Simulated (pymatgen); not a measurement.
# Replacing Si by Ti in TbFeSi: what the powder lines tell

TbFeSi in the tetragonal space group P4/nmm, with a = 4.046 Å and c = 6.442 Å (computed by DFT). Kinematic patterns for neutrons of 1.622 Å, with 50 % of the Si atoms replaced at random by Ti. Each pattern is scaled to its strongest line.

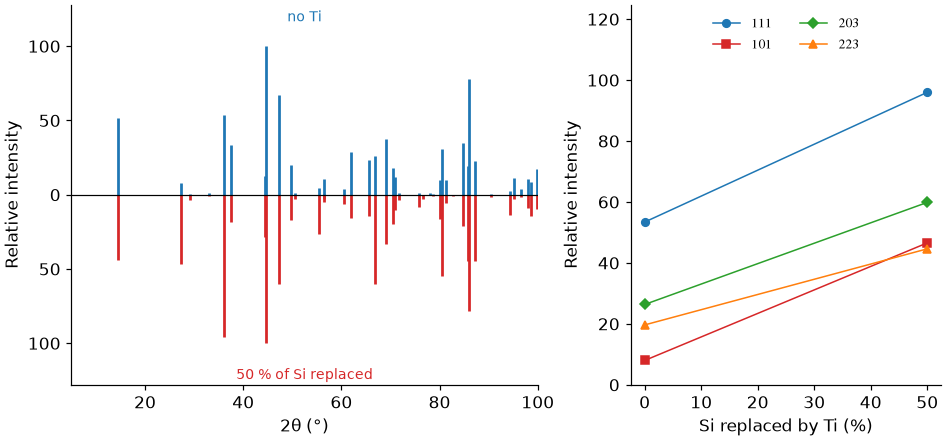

(111) at 36.14° changes most, from 53 % of the strongest line to 96 %. For neutrons Si has a scattering length of 4.1 fm and Ti one of −3.4 fm, so the site's average goes to 0.4 fm. The cell was kept fixed, so the lines stay where they are; in a real solid solution the lattice constants would change too and shift them. The run says nothing on whether this crystal structure is the stable one.

Wall times of the underlying runs (pymatgen, neutron powder pattern, TbFeSi): 2 runs, 1.5 s each, on 1 thread of Arm Neoverse V1, shared host.
